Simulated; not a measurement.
# MnCl2 (sextet): single points with varied inputs

Aim: run MnCl2 (sextet) under a spread of inputs, and see what each costs and gives.

Method: the settings change from run to run; program: unnamed code, Gaussian basis.

3 further runs of the same task are left out: 2 for a known fault of the program, 1 that didn't finish.

### 1 The geometry

An earlier PBE-D4 in a triple-zeta def2 set relaxation fixed the geometry.

3 atoms, charge 0, spin multiplicity 6.

Atoms are counted from 1 here; the program's logs count them from 0.

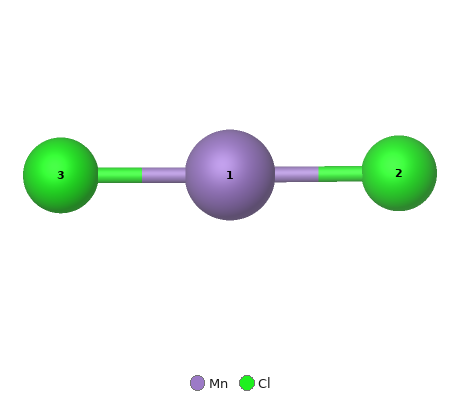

The geometry (manganese light purple, chlorine green); atoms are numbered from 1 in the order of the file.

Geometry (Å):

```xyz
3
Cl2Mn
Mn   -0.0048   -0.0028   -0.0001
Cl   -0.0138   -0.0187    2.1658
Cl    0.0186    0.0214   -2.1657
```

### 2 revPBE0/6-31G*

Options: charge +1, multiplicity 1, a grid of angular degree 47, finite nuclei, D3(BJ) with three-body dispersion.

Input file in.yaml:

```yaml
crystal:
  periodic: [false, false, false]
  atoms:
    - {symbol: Mn, position_ang: [-0.004764, -0.002752, -0.000095]}
    - {symbol: Cl, position_ang: [-0.013829, -0.018661, 2.165801]}
    - {symbol: Cl, position_ang: [0.018594, 0.021403, -2.165706]}
basis:
  gaussian: {orbitals: "6-31G*", final_grid: {core_spheres: 20, valence_spheres: 16, degree: 47}, nuclear_model: gaussian}
total_charge: 1
hamiltonian: {xc: {name: revPBE0}, dispersion: d3bjatm}
scf: {omitted_lower_state_checks: [starts]}
```

Started as:

```bash
$ dft run in.yaml --threads 2 --pin off --events-out ev --progress --plain --max-ram 4352MiB
```

What it wrote:

```text
Functional definition: revPBE0
  name "revPBE0"
  cite "Zhang & Yang, Phys. Rev. Lett. 80, 890 (1998) doi:10.1103/PhysRevLett.80.890"
  cite "Adamo & Barone, J. Chem. Phys. 110, 6158 (1999) doi:10.1063/1.478522"
  cite "Perdew, Burke & Ernzerhof, Phys. Rev. Lett. 77, 3865 (1996) doi:10.1103/PhysRevLett.77.3865"
  parameter a = 0.25
  parameter kappa = 1.245
  parameter beta = 0.06672455060314922
  exchange = (1 - a)*pbe_x(kappa = kappa, mu = beta*pi^2/3) + a*exact_x
  correlation = pbe_c(beta = beta)
these checks for a lower state are left out or cut short: starts
642 factors; integrals over basis functions are off by at most 1.4e-3 eV
mean field evaluation 1: about -56326.8560 eV, gradient 1.0e2 eV
mean field evaluation 2: about -56108.9382 eV, gradient 2.3e2 eV
mean field evaluation 4: about -56181.6188 eV, gradient 3.0e2 eV
mean field evaluation 8: about -56342.0403 eV, gradient 2.6e0 eV
mean field evaluation 16: about -56342.4635 eV, gradient 5.0e-1 eV
mean field evaluation 32: about -56342.5570 eV, gradient 7.9e-6 eV
mean field -56342.55701885 eV, -2070.5507800860 hartree, gradient 1.3e-6 eV, S^2 0.000000; 0 other end points of the search recorded, 0 dependent functions left out
reference -56342.55706710 eV, -2070.5507818589 hartree; 29, 29 occupied and 45, 45 virtual orbitals, 642 factors
Total energy: -56342.69655369 eV, -2070.5559078967 hartree
Checks for a lower state left out: starts
```

Wall time 7.5 s (2 threads of Intel Xeon 6975P-C, shared host).

### 3 r2SCAN0/pcseg-2

Set apart from the defaults: charge +1, multiplicity 1, density fitting with def2-universal-jkfit.

Input file in.yaml:

```yaml
crystal:
  periodic: [false, false, false]
  atoms:
    - {symbol: Mn, position_ang: [-0.004764, -0.002752, -0.000095]}
    - {symbol: Cl, position_ang: [-0.013829, -0.018661, 2.165801]}
    - {symbol: Cl, position_ang: [0.018594, 0.021403, -2.165706]}
basis:
  gaussian: {orbitals: pcseg-2, fitting: {mean_field: def2-universal-jkfit}}
total_charge: 1
hamiltonian: {xc: {name: r2SCAN0}}
scf: {omitted_lower_state_checks: [starts]}
output: {forces: true}
```

Launched as before.

What it wrote (excerpt; [...] marks lines left out):

```text
Functional definition: r2SCAN0
  name "r2SCAN0"
  cite "Bursch, Neugebauer, Ehlert & Grimme, J. Chem. Phys. 156, 134105 (2022) doi:10.1063/5.0086040"
  cite "Furness, Kaplan, Ning, Perdew & Sun, J. Phys. Chem. Lett. 11, 8208 (2020) doi:10.1021/acs.jpclett.0c02405"
  cite "Furness, Kaplan, Ning, Perdew & Sun, J. Phys. Chem. Lett. 11, 9248 (2020) doi:10.1021/acs.jpclett.0c03077"
  parent r2scan
[...]
520 factors; integrals over basis functions are off by at most 9.0e-1 eV
[...]
mean field -56352.57605820 eV, -2070.9189729911 hartree, gradient 1.2e-10 eV, S^2 0.000000; 0 other end points of the search recorded, 0 dependent functions left out
[...]
reference -56352.57606471 eV, -2070.9189732300 hartree; 29, 29 occupied and 95, 95 virtual orbitals, 520 factors
Total energy: -56352.57606471 eV, -2070.9189732300 hartree
Atom 0 at    -0.004764    -0.002752    -0.000095 Å, force     0.014741     0.008499     0.001359 eV/Å
Atom 1 at    -0.013829    -0.018661     2.165801 Å, force     0.009473     0.016564    -2.251065 eV/Å
Atom 2 at     0.018594     0.021403    -2.165706 Å, force    -0.024214    -0.025064     2.249706 eV/Å
Dipole moment:    -0.005934    -0.003423    -0.000198 e Å
Checks for a lower state left out: starts
```

Wall time 17 s (2 threads of Intel Xeon 6975P-C, shared host).

Largest force 2.251 eV/Å.

### 4 CCSD/pcseg-2

This run has correlated electrons set to outside_noble_gas.

Input file in.yaml:

```yaml
crystal:
  periodic: [false, false, false]
  atoms:
    - {symbol: Mn, position_ang: [-0.004764, -0.002752, -0.000095]}
    - {symbol: Cl, position_ang: [-0.013829, -0.018661, 2.165801]}
    - {symbol: Cl, position_ang: [0.018594, 0.021403, -2.165706]}
basis:
  gaussian: {orbitals: pcseg-2}
magnetization: {spin_polarized: true, initial_magnetization: 5}
hamiltonian: {xc: {name: HF}}
correlation: {method: ccsd, electrons: outside_noble_gas}
scf: {omitted_lower_state_checks: [starts]}
```

The command is unchanged.

What it wrote (excerpt; [...] marks lines left out):

```text
Functional definition: HF
  name "HF"
  cite "Fock, Z. Phys. 61, 126 (1930) doi:10.1007/BF01340294"
  parent pbe
[...]
901 factors; integrals over basis functions are off by at most 9.4e-4 eV
[...]
mean field -56301.18148807 eV, -2069.0302573750 hartree, gradient 1.8e-6 eV, S^2 8.769105; 0 other end points of the search recorded, 0 dependent functions left out
19 core orbitals not correlated: weight in the atoms' cores, before any rotation towards them, 0.999 or more for the frozen orbitals, at most 0.001 for the correlated occupied ones
reference -56301.18148807 eV, -2069.0302573750 hartree; 13, 8 occupied and 92, 97 virtual orbitals, 901 factors
second order -12.89821927 eV of doubles, -0.00000000 eV of singles
cycle   1  -13.61131098 eV  change   -7.1e-1 eV  update   7.9e-2
[...]
cycle  11  -13.98873228 eV  change   -1.3e-5 eV  update   1.1e-5
Total energy: -56315.17022034 eV, -2069.5443338043 hartree
Checks for a lower state left out: starts
```

Wall time 4.9 s (2 threads of Intel Xeon 6975P-C, shared host); peak memory 0.77 GiB.

⟨S²⟩ 8.769, T1 0.019.

### 5 HSE06/6-31G

This run has a point charge of 0.50 e beside it, the search for lower states set to off.

Input file in.yaml:

```yaml
crystal:
  periodic: [false, false, false]
  atoms:
    - {symbol: Mn, position_ang: [-0.004764, -0.002752, -0.000095]}
    - {symbol: Cl, position_ang: [-0.013829, -0.018661, 2.165801]}
    - {symbol: Cl, position_ang: [0.018594, 0.021403, -2.165706]}
basis:
  gaussian: {orbitals: 6-31G, point_charges: [{charge: 0.50, position_ang: [4.227, -0.446, -0.220]}]}
magnetization: {spin_polarized: true, initial_magnetization: 5}
hamiltonian: {xc: {name: HSE06}}
scf: {lower_state_search: off}
output: {forces: true}
```

The command is unchanged.

What it wrote (excerpt; [...] marks lines left out):

```text
Functional definition: HSE06
  name "HSE06"
  cite "Heyd, Scuseria & Ernzerhof, J. Chem. Phys. 118, 8207 (2003) doi:10.1063/1.1564060"
  cite "Krukau, Vydrov, Izmaylov & Scuseria, J. Chem. Phys. 125, 224106 (2006) doi:10.1063/1.2404663"
  cite "Heyd & Scuseria, J. Chem. Phys. 120, 7274 (2004) doi:10.1063/1.1668634"
  cite "Ernzerhof & Perdew, J. Chem. Phys. 109, 3313 (1998) doi:10.1063/1.476928"
  cite "Perdew, Burke & Ernzerhof, Phys. Rev. Lett. 77, 3865 (1996) doi:10.1103/PhysRevLett.77.3865"
  parent pbe
[...]
  # The whole range is PBE's own exchange, as in plane waves. The composition of these papers is wPBEh.
[...]
564 factors; integrals over basis functions are off by at most 3.4e-4 eV
55 factors; integrals over basis functions are off by at most 2.1e-5 eV
[...]
mean field -56349.48758008 eV, -2070.8054735133 hartree, gradient 3.4e-6 eV, S^2 8.767091; 0 other end points of the search recorded, 0 dependent functions left out
[...]
reference -56349.48762797 eV, -2070.8054752735 hartree; 32, 27 occupied and 23, 28 virtual orbitals, 564 factors
Total energy: -56349.48762797 eV, -2070.8054752735 hartree
Atom 0 at    -0.004764    -0.002752    -0.000095 Å, force    -0.423099     0.043743     0.044442 eV/Å
Atom 1 at    -0.013829    -0.018661     2.165801 Å, force     0.143367    -0.022085     0.694531 eV/Å
Atom 2 at     0.018594     0.021403    -2.165706 Å, force     0.177229    -0.011410    -0.721799 eV/Å
Dipole moment:    -0.092592     0.004636     0.007695 e Å
Checks for a lower state left out: stability, starts, cluster_reference, orbital_swaps, neighbouring_geometries, increment
```

Run time: 1 s. Hardware: 2 threads of Intel Xeon 6975P-C, shared host.

Largest force 0.743 eV/Å, dipole 0.45 D, ⟨S²⟩ 8.767.

### 6 wB97X-V/ANO-RCC-VTZP

Options: coordinates scaled by 1.05.

Input file in.yaml:

```yaml
crystal:
  periodic: [false, false, false]
  atoms:
    - {symbol: Mn, position_ang: [-0.005003, -0.002890, -0.000100]}
    - {symbol: Cl, position_ang: [-0.014521, -0.019594, 2.274091]}
    - {symbol: Cl, position_ang: [0.019523, 0.022474, -2.273991]}
basis:
  gaussian: {orbitals: ANO-RCC-VTZP}
magnetization: {spin_polarized: true, initial_magnetization: 5}
hamiltonian: {xc: {name: wB97X-V}}
output: {forces: true}
```

Launched as before.

What it wrote (excerpt; [...] marks lines left out):

```text
Functional definition: wB97X-V
  name "wB97X-V"
  cite "Mardirossian & Head-Gordon, Phys. Chem. Chem. Phys. 16, 9904 (2014) doi:10.1039/C3CP54374A"
  cite "Becke, J. Chem. Phys. 107, 8554 (1997) doi:10.1063/1.475007"
  cite "Vydrov & Van Voorhis, J. Chem. Phys. 133, 244103 (2010) doi:10.1063/1.3521275"
[...]
      + integral(e_c_pw_opposite_spin*poly(b97_u_opposite, cos0, cos1)) + vv10(b, c)
858 factors; integrals over basis functions are off by at most 8.9e-4 eV
195 factors; integrals over basis functions are off by at most 2.9e-5 eV
[...]
mean field -56646.76493938 eV, -2081.7302149660 hartree, gradient 6.3e-5 eV, S^2 8.758416; 0 other end points of the search recorded, 0 dependent functions left out
[...]
reference -56646.76493697 eV, -2081.7302148773 hartree; 32, 27 occupied and 95, 100 virtual orbitals, 858 factors
Total energy: -56646.76493697 eV, -2081.7302148773 hartree
Relativity: scalar
Atom 0 at    -0.005003    -0.002890    -0.000100 Å, force     0.012513     0.007216     0.001127 eV/Å
Atom 1 at    -0.014521    -0.019594     2.274091 Å, force     0.002692     0.007451    -1.196262 eV/Å
Atom 2 at     0.019523     0.022474    -2.273991 Å, force    -0.015205    -0.014667     1.195135 eV/Å
Dipole moment:    -0.006705    -0.003869    -0.000208 e Å
```

Wall time 16 s (2 threads of Intel Xeon 6975P-C, shared host); peak memory 0.56 GiB.

Largest force 1.196 eV/Å, dipole 0.04 D, ⟨S²⟩ 8.758.

### 7 All runs side by side

| level | charge | multiplicity | geometry | functions | energy (eV) | time |
| --- | --- | --- | --- | --- | --- | --- |
| revPBE0/6-31G* | 1 | 1 | relaxed | 74 | -56342.697 | 7.5 s |
| r2SCAN0/pcseg-2 | 1 | 1 | relaxed | 124 | -56352.576 | 17 s |
| CCSD/pcseg-2 | 0 | 6 | relaxed | 124 | -56315.170 | 4.9 s |
| HSE06/6-31G | 0 | 6 | relaxed, point charge | 55 | -56349.488 | 1 s |
| wB97X-V/ANO-RCC-VTZP | 0 | 6 | scaled | 127 | -56646.765 | 16 s |

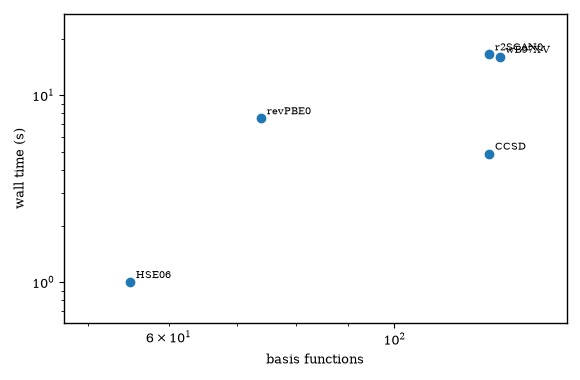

Wall time against the number of basis functions (shared host).

### 8 Summary of results

| quantity | value |
| --- | --- |
| runs | 5 |
| quickest | HSE06/6-31G, 1 s |
| slowest | r2SCAN0/pcseg-2, 17 s |

What this shows: The runs differ in state or geometry as well as level, so their energies can't be set against each other. Run time spans a factor of 17, from HSE06/6-31G to r2SCAN0/pcseg-2. The jobs differ in tasks and options as well as level.
